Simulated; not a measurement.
## LiBr (Fm-3m): phonons and vibrational spectra

Task: relax LiBr (Fm-3m), then find its harmonic phonons.

Method: DFT PBE, scalar-relativistic, plane waves, PAW.

## 1. The structure

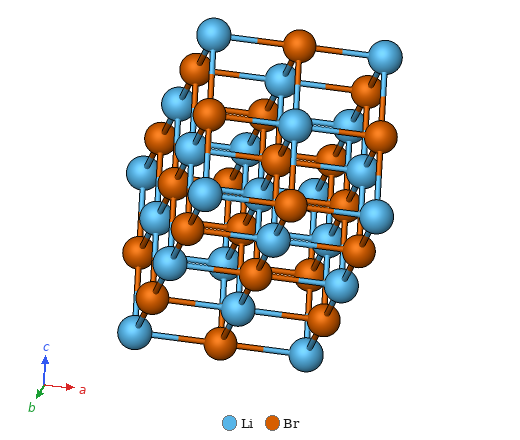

Start, viewed from a free direction; lithium blue, bromine orange. 1×2×1 cells are drawn. This picture shows the conventional cell, with its axes. Some periodic images of atoms are drawn too.

As a file:

```cif
data_structure
_symmetry_space_group_name_H-M 'Fm-3m'
_symmetry_Int_Tables_number 225
_cell_length_a 5.5013
_cell_length_b 5.5013
_cell_length_c 5.5013
_cell_angle_alpha 90.000
_cell_angle_beta 90.000
_cell_angle_gamma 90.000
_cell_volume 166.49
loop_
_atom_site_label
_atom_site_type_symbol
_atom_site_symmetry_multiplicity
_atom_site_Wyckoff_symbol
_atom_site_fract_x
_atom_site_fract_y
_atom_site_fract_z
_atom_site_occupancy
Li1 Li 4 a 0.00000 0.00000 0.00000 1
Br1 Br 4 b 0.50000 0.00000 0.00000 1
```

## 2. Bringing the structure to rest

Harmonic phonons are second derivatives at a point where the forces vanish, and they are wanted at zero stress, so atoms and cell are relaxed first.

File input.yaml:

```yaml
crystal:
  lattice:
    - [0.0, 2.75065, 2.75065]
    - [2.75065, 0.0, 2.75065]
    - [2.75065, 2.75065, 0.0]
  atoms:
    - { symbol: Li, position: [0.0, 0.0, 0.0] }
    - { symbol: Br, position: [0.5, 0.5, 0.5] }
kpoints:
  mp_grid: { grid: [6, 6, 6] }
hamiltonian:
  xc: pbe
scf:
  occupations: { method: gaussian, width: 0.02 }
output:
  forces: true
  stress: true
  eigenvalues: true
  write_density: true
  write_potential: true
  elf: true
  volumetric_format: npy
relax:
  adjacent_minimum: "off"
  f_tol: 0.005
  max_steps: 80
  cell: { stress_tol: 0.05 }
```

The run is started by

```console
dft run input.yaml --threads 4 --pin off --max-ram 7168MiB --backend cpu --events-out ev --progress --plain --runs-dir out
```

Numbers of over 12 decimals in the logs are rounded to 6 here.

The program printed:

```text
Engine: dft, aarch64-unknown-linux-gnu
Pseudopotentials: kind: paw
Pseudopotential: Li, paw, valence charge 3, recommended cutoff 420 eV (normal), Li.paw
Pseudopotential: Br, paw, valence charge 7, recommended cutoff 420 eV (normal), Br.paw
Functional definition: PBE
  parameter kappa = 0.804
  parameter beta = 0.066725
  exchange = pbe_x(kappa = kappa, mu = beta*pi^2/3)
  correlation = pbe_c(beta = beta)
Crystal: 2 atoms, lattice volume = 41.623 Å³
Basis set: ecut = 420 eV, 869 PW (Γ), exchange–correlation on 54×54×54 points (8 copies of the dense FFT grid, shifted against one another)
Bands: 9, of which v1, the nominal top of the filled ones, is band 5 counted from 1 (4 counted from 0)
Symmetry: 48 space group operations
Space group: Fm-3m (ITA 225), of the structure as read, at distance tolerance 3.5e-5 Å
k-points: 16 of 216
Non-local potential: Li, projectors of the file, l = 0: 3, l = 1: 2, l = 2: 1
Non-local potential: Br, projectors of the file, l = 0: 2, l = 1: 2, l = 2: 2
PAW form: soft (Blöchl's): semilocal exchange-correlation on the pseudo side does not see the compensation charge
PAW one-centre angular grid: Li, 110 points (default); XC on 64 Gauss nodes
PAW one-centre angular grid: Br, 110 points (default); XC on 64 Gauss nodes
Initial density: superposition of atomic densities (neutral atoms: chi_scale 0, normalization atom), corrected by the library's trained network
Initial wavefunctions: pseudopotential atomic-orbital guess
Functional: x = pbe(κ = 0.804, μ = 0.219515), c = pbe(β = 0.066725)
SCF iter   1: F=—  HF=-2990.959014 eV  |F-HF|=—  |Δ(HF+E_count)|=         —  Δρ=4.09e-4  dr2=1.17e-4  ethr=1.77e-3  ⟨swp⟩=7.1  Hψ=1091  notcnv=0
preconditioner: auto → none  [insulator: Δε(μ)=4.935 eV  Ē_g=12.920 eV  σ=0.020 eV  W_gap=1.00  n_scr=8 (ndim 8)  ℏωp=16.3 eV  f_vac=0.000  D(μ)=0.00/eV (n_scr^D=0)  ε∞_Penn≈2.6]
SCF iter   2: F=—  HF=-2990.959029 eV  |F-HF|=—  |Δ(HF+E_count)|=   1.53e-5  Δρ=1.20e-4  dr2=6.25e-6  ethr=1.17e-6  ⟨swp⟩=2.7  Hψ=384  notcnv=0
SCF iter   3: F=—  HF=-2990.959036 eV  |F-HF|=—  |Δ(HF+E_count)|=   7.33e-6  Δρ=4.10e-5  dr2=2.93e-7  ethr=6.25e-8  ⟨swp⟩=2.4  Hψ=217  notcnv=0
iter 4 did not close the SCF: its close was put off for the readings that it lacked (scf_convergence_deferred on its scf_iter line)
SCF iter   4: F=-2990.959037 eV  HF=-2990.959037 eV  |F-HF|=2.80e-8  |Δ(HF+E_count)|=   2.63e-7  Δρ=7.92e-6  dr2=4.37e-8  ethr=2.93e-9  ⟨swp⟩=2.0  Hψ=224  notcnv=0
iter 5 did not close the SCF: its close was put off for the readings that it lacked (scf_convergence_deferred on its scf_iter line)
SCF iter   5: F=-2990.959037 eV  HF=-2990.959037 eV  |F-HF|=4.16e-10  |Δ(HF+E_count)|=   1.19e-8  Δρ=1.11e-6  dr2=2.89e-10  ethr=4.37e-10  ⟨swp⟩=2.1  Hψ=199  notcnv=0
SCF iter   6: F=-2990.959037 eV  HF=-2990.959037 eV  |F-HF|=4.55e-13  |Δ(HF+E_count)|=  3.68e-10  Δρ=6.68e-8  dr2=8.77e-13  ethr=2.89e-12  ⟨swp⟩=5.0  Hψ=694  notcnv=0
SCF 1 converged in 6 iterations: F = -2990.959037 eV  dr2 = 8.77e-13
  greatest PAW one-centre occupation: 1.000 electrons in one spin orbital (limit 2), on the Li atom at site 0 (counted from 0), in its partial waves of l = 0
relax step   1: F+E_penalty+E_count = -2990.95903662 eV  Δ(F+E_penalty+E_count) = +0.000e0 eV  max|allowed force component| = 2.994e-29 eV/Å  Δτ_max = 0.0000 Å  P = +0.143 GPa  Ω = 41.623 Å³  (6 SCF iters, accepted)
Crystal: 2 atoms, lattice volume = 41.849 Å³
Initial density: handed on by an earlier stage of this run
Initial wavefunctions: those handed on with the density
iter 1 solved again at ethr=7.26e-8 eV; its pass at ethr=3.10e-3 eV (dr2=7.26e-6 eV) is discarded
SCF iter   1: F=—  HF=-2990.959120 eV  |F-HF|=—  |Δ(HF+E_count)|=         —  Δρ=1.05e-4  dr2=7.93e-6  ethr=7.26e-8  ⟨swp⟩=3.2  Hψ=1271  notcnv=0
preconditioner: auto → none  [insulator: Δε(μ)=4.917 eV  Ē_g=12.900 eV  σ=0.020 eV  W_gap=1.00  n_scr=8 (ndim 8)  ℏωp=16.2 eV  f_vac=0.000  D(μ)=0.00/eV (n_scr^D=0)  ε∞_Penn≈2.6]
SCF iter   2: F=—  HF=-2990.959128 eV  |F-HF|=—  |Δ(HF+E_count)|=   7.71e-6  Δρ=4.81e-5  dr2=1.34e-6  ethr=7.26e-8  ⟨swp⟩=2.0  Hψ=224  notcnv=0
SCF iter   3: F=—  HF=-2990.959128 eV  |F-HF|=—  |Δ(HF+E_count)|=   4.76e-7  Δρ=9.63e-6  dr2=5.21e-8  ethr=1.34e-8  ⟨swp⟩=2.0  Hψ=209  notcnv=0
SCF iter   4: F=-2990.959128 eV  HF=-2990.959128 eV  |F-HF|=9.73e-10  |Δ(HF+E_count)|=  9.10e-10  Δρ=1.67e-6  dr2=1.01e-9  ethr=5.12e-10  ⟨swp⟩=8.9  Hψ=866  notcnv=0
SCF 2 converged in 4 iterations: F = -2990.959128 eV  dr2 = 1.01e-9
relax step   2: F+E_penalty+E_count = -2990.95912771 eV  Δ(F+E_penalty+E_count) = -9.110e-5 eV  max|allowed force component| = 5.278e-30 eV/Å  Δτ_max = 0.0000 Å  P = +0.003 GPa  Ω = 41.849 Å³  energy of the carried Pulay correction = -1.092e-5 eV  (4 SCF iters, dr2 threshold 5.12e-8 eV, accepted)
Initial wavefunctions: pseudopotential atomic-orbital guess (no wavefunctions were taken with the density)
iter 1 solved again at ethr=3.01e-5 eV; its pass at ethr=3.10e-3 eV (dr2=3.01e-3 eV) is discarded
SCF iter   1: F=—  HF=-2990.959116 eV  |F-HF|=—  |Δ(HF+E_count)|=         —  Δρ=3.71e-5  dr2=1.82e-8  ethr=3.01e-5  ⟨swp⟩=1.9  Hψ=1362  notcnv=0
eigensolver tolerance schedule: the retry pair's looser diagonalisation over-reported the residual by 165329.74 of it (diagonalisation noise at an unbounded share of the residual, at the tolerance the schedule requests for it); recorded, not acted on — ethr = c·dr2/N_el stays at c = 1.0e-1
preconditioner: auto → none  [insulator: Δε(μ)=4.914 eV  Ē_g=12.898 eV  σ=0.020 eV  W_gap=1.00  n_scr=8 (ndim 8)  ℏωp=16.2 eV  f_vac=0.000  D(μ)=0.00/eV (n_scr^D=0)  ε∞_Penn≈2.6]
SCF iter   2: F=—  HF=-2990.959141 eV  |F-HF|=—  |Δ(HF+E_count)|=   2.54e-5  Δρ=1.85e-5  dr2=4.97e-9  ethr=1.82e-10  ⟨swp⟩=4.0  Hψ=353  notcnv=0
SCF iter   3: F=—  HF=-2990.959143 eV  |F-HF|=—  |Δ(HF+E_count)|=   2.29e-6  Δρ=8.70e-6  dr2=1.14e-9  ethr=4.97e-11  ⟨swp⟩=2.7  Hψ=229  notcnv=0
SCF iter   4: F=-2990.959144 eV  HF=-2990.959144 eV  |F-HF|=4.50e-11  |Δ(HF+E_count)|=   6.43e-7  Δρ=1.03e-7  dr2=1.76e-12  ethr=1.00e-12  ⟨swp⟩=5.9  Hψ=925  notcnv=0
SCF 3 converged in 4 iterations: F = -2990.959144 eV  dr2 = 1.76e-12
relax step   3: F+E_penalty+E_count = -2990.95914407 eV  Δ(F+E_penalty+E_count) = -1.636e-5 eV  max|allowed force component| = 4.536e-30 eV/Å  Δτ_max = 0.0000 Å  P = +0.002 GPa  Ω = 41.849 Å³  stress off target by 1.88e-3 GPa  SCF on the basis re-selected at this cell (its energy is not comparable with the rows above)  (4 SCF iters)
basis re-selected at this cell: Δ(F+E_penalty+E_count) = -1.636e-5 eV, ΔP = -0.001 GPa vs the last step (what re-selecting the basis moved, of the pressure what is left beyond the Pulay correction that the steps carried, after the strain that the cell walked since its last selection, with what the two solves' SCF thresholds leave and, on support functions, any second-order correction that the steps lacked; it is no m [...]
SCF converged after 4 iterations
Free energy (F): -2990.959144 eV
Harris-Foulkes:  -2990.959144 eV  (|F-HF|=4.50e-11)
Internal energy: -2990.959144 eV  (E = F + TS)
E sigma→0 (E₀):  -2990.959144 eV
Fermi energy:    4.450427 eV
--- Per-component energies (eV) ---
  E_band       = -102.553029
  E_kinetic    = 155.558285
  E_local      = -313.180121  (includes V_loc(G=0)·N_el)
  E_nonlocal   = 37.097714
  E_hartree    = 80.292735
  E_xc         = -275.912897
  E_vxc        = -118.273164  (∫ρ·V_xc dr)
  E_paw        = -2267.624265  (= ΣΔE_a)
  E_vpaw       = -24.341240  (= ΣTr[D̂ρ^β])
  E_aug_tail   = 0.000022  (compensation charges beyond the density's cutoff)
  E_ewald      = -407.190618
  E_smearing   = -0.000000  (= −TS)
  E_closure    = 0.000000  (closes the sum)
  Σ components = -2990.959144   (vs F -2990.959144, Δ=0.00e0)
--- Forces (eV/Å), atoms counted from 1 ---
  atom   1  Li    -0.00000000     0.00000000    -0.00000000
  atom   2  Br     0.00000000    -0.00000000     0.00000000
  max |Σ_I F_I| component: 8.81e-30 eV/Å
--- Stress (GPa, compression-positive) ---
        0.001880      -0.000000      -0.000000
       -0.000000       0.001880      -0.000000
       -0.000000      -0.000000       0.001880
  P = ⅓ Tr σ = 0.0019 GPa (0.019 kbar)
--- Band table (eV; the first three rows and the last of 16) ---
  k-point 0: bands = ["-42.4027", "-11.4205", "1.9932", "1.9932", "1.9932", "6.9075", "12.5020", "12.5020", "12.5020"]
  k-point 1: bands = ["-42.4024", "-11.3129", "1.0626", "1.9227", "1.9227", "7.6883", "11.5597", "11.9514", "11.9514"]
  k-point 2: bands = ["-42.4020", "-11.0815", "-0.2957", "1.7935", "1.7935", "7.8543", "10.5922", "10.5922", "12.4778"]
  k-point 15: bands = ["-42.4014", "-10.7726", "-0.5138", "0.3258", "0.8654", "9.1303", "10.3082", "11.7587", "12.5097"]
--- Relaxed structure (2 steps of the walk, 2 accepted, 1 SCFs on fresh bases) ---
  F+E_penalty+E_count = -2990.95914407 eV   max|allowed force component| = 4.536e-30 eV/Å   (the final SCF, on the basis selected at the relaxed cell)
  cell:  # Å, volume = 41.8489 Å³
    - [0, 2.755612, 2.755612]
    - [2.755612, 0, 2.755612]
    - [2.755612, 2.755612, 0]
  atoms:
    - { symbol: Li, position: [0, 0, 0] }
    - { symbol: Br, position: [0.5, 0.5, 0.5] }
```

Run time: 0.8 s. Hardware: 4 threads of Arm Neoverse V1, shared host; peak memory 0.29 GiB; 2.3 s of CPU time.

Relaxation path:

| step | energy less that of the first step (eV) | largest force component (eV/Å) | pressure (GPa) | volume (Å³) |
| --- | --- | --- | --- | --- |
| 1 | 0.0000 | 0.0000 | 0.14 | 41.62 |
| 2 | -0.0001 | 0.0000 | 0.00 | 41.85 |
| 3* | -0.0001 | 0.0000 | 0.00 | 41.85 |

Relaxation steps marked * repeat the geometry before them on a plane-wave basis chosen anew for their cell, so energy and pressure can jump there.

Forces are held to the 48 operations that the run works with; a distortion that breaks them can't arise in this run.

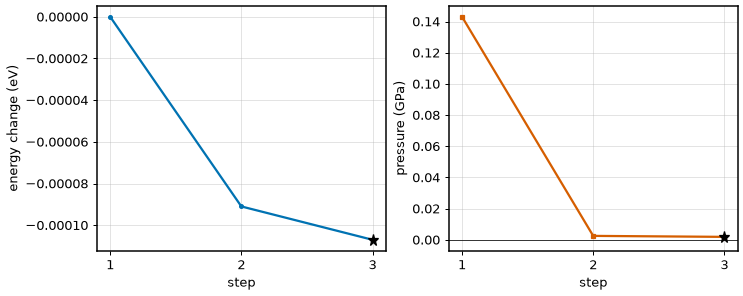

Energy and pressure along the relaxation. Stars mark steps on a basis chosen anew.

| conventional cell, symmetrised | before | after | change |
| --- | --- | --- | --- |
| a (Å) | 5.501 | 5.511 | +0.2 % |
| b (Å) | 5.501 | 5.511 | +0.2 % |
| c (Å) | 5.501 | 5.511 | +0.2 % |
| volume (Å³/atom) | 20.81 | 20.92 | +0.5 % |

Final coordinates:

```
Li Br
1.0
     0.00000    2.75561    2.75561
     2.75561    0.00000    2.75561
     2.75561    2.75561    0.00000
Li Br
1 1
Direct
  0.00000 0.00000 0.00000
  0.50000 0.50000 0.50000
```

Numbers from this step:

```
pressure           : 0.001880 GPa
gap on the k-mesh  : 4.914 eV
volume per atom    : 20.92 Å³
direct gap on mesh : 4.914 eV
```

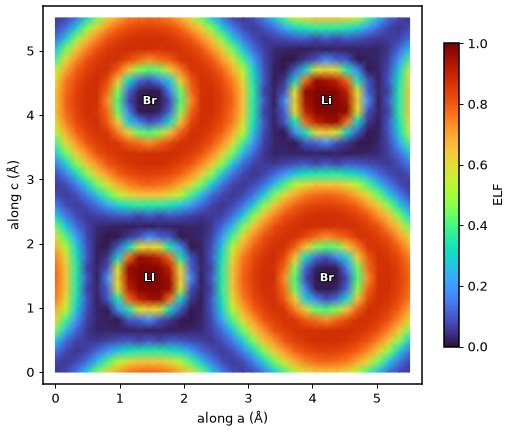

ELF in the ac plane of the conventional cell at fractional y = 0.000, with atoms of Li and Br within 0.2 Å of it. It is the smooth field of the valence electrons, not physical close to the nuclei. The map starts off the cell's origin, so that atoms lie inside it.

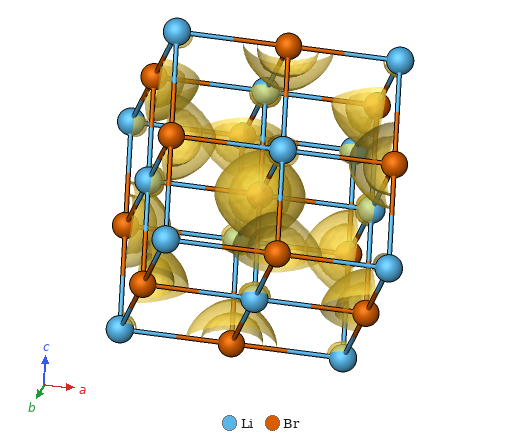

Surface of ELF = 0.85.

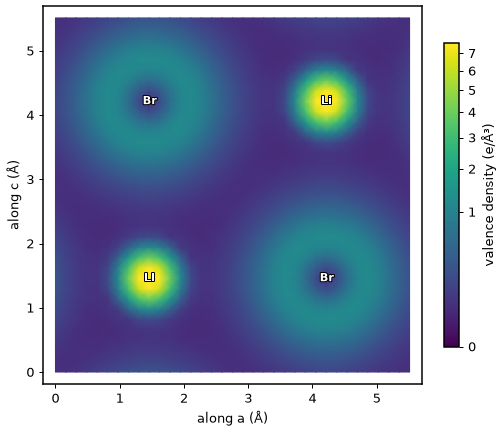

Valence density in the ac plane of the conventional cell at fractional y = 0.000, with atoms of Li and Br within 0.2 Å of it. It is the smooth field of the valence electrons, not physical close to the nuclei. The map starts off the cell's origin, so that atoms lie inside it. The colour scale is stretched toward low values.

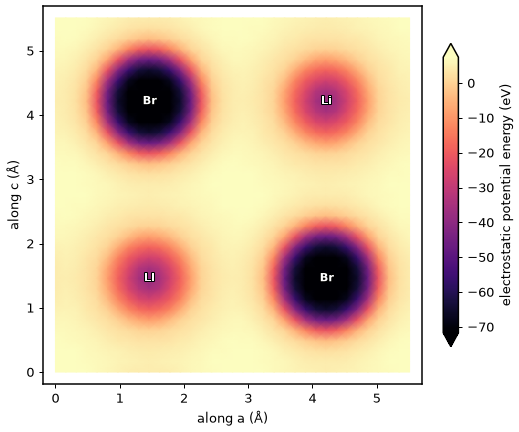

Electrostatic potential energy in the ac plane of the conventional cell at fractional y = 0.000, with atoms of Li and Br within 0.2 Å of it. With pseudopotentials it is smooth inside the atoms' cores, unlike the true potential. The map starts off the cell's origin, so that atoms lie inside it.

In this step the volume went from 20.81 to 20.92 Å³/atom.

## 3. Relaxing to small forces for the phonons

Phonons need a cell at rest on their own settings, so the relaxation is repeated with tight tolerances on forces and stress, using the mesh and the filling of the phonon run that follows.

File input.yaml:

```yaml
crystal:
  lattice:
    - [0.0, 2.755611591, 2.755611591]
    - [2.755611591, 0.0, 2.755611591]
    - [2.755611591, 2.755611591, 0.0]
  atoms:
    - { symbol: Li, position: [0.0, 0.0, 0.0] }
    - { symbol: Br, position: [0.5, 0.5, 0.5] }
kpoints:
  mp_grid: { grid: [6, 6, 6] }
hamiltonian:
  xc: pbe
scf:
  occupations: { method: fixed }
output:
  forces: true
  stress: true
  eigenvalues: true
relax:
  adjacent_minimum: "off"
  f_tol: 0.001
  max_steps: 60
  cell: { stress_tol: 0.01 }
```

The program printed:

```text
[...]
Crystal: 2 atoms, lattice volume = 41.849 Å³
Basis set: ecut = 420 eV, 869 PW (Γ), exchange–correlation on 54×54×54 points (8 copies of the dense FFT grid, shifted against one another)
Bands: 9, of which v1, the nominal top of the filled ones, is band 5 counted from 1 (4 counted from 0)
Symmetry: 48 space group operations
[...]
k-points: 16 of 216
[...]
P = ⅓ Tr σ = 0.0019 GPa (0.019 kbar)
--- Band table (eV; the first three rows and the last of 16) ---
[...]
--- Relaxed structure (1 steps of the walk, 1 accepted, 1 SCFs on fresh bases) ---
[...]
cell:  # Å, volume = 41.8489 Å³
    - [0.0, 2.755611591, 2.755611591]
    - [2.755611591, 0.0, 2.755611591]
    - [2.755611591, 2.755611591, 0.0]
  atoms:
    - { symbol: Li, position: [0.0, 0.0, 0.0] }
    - { symbol: Br, position: [0.5, 0.5, 0.5] }
[key lines of the parts left out:]
SCF converged after 9 iterations
Free energy (F): -2990.959144 eV
Fermi energy:    1.993217 eV
```

Wall time 0.61 s (4 threads); peak memory 0.28 GiB.

Little changed from the start: no atom moved by 0.005 Å and no cell edge by 0.1 %.

Numbers from this step:

* pressure: 0.001879 GPa

The forces vanish by symmetry and the pressure is 0.002 GPa, within the tolerances set. The cell now holds 20.92 Å³/atom.

[end of part 1 of 2]

[Logs are printed without paths, hosts, clocks, repeated set-up lines and the standing remarks that a program may print on its own settings, such as how far it seeks lower states.]

[Hosts, paths, dates, database ids (printed as entryN), source tags and the programs' standing remarks are cut or masked in the printed files.]
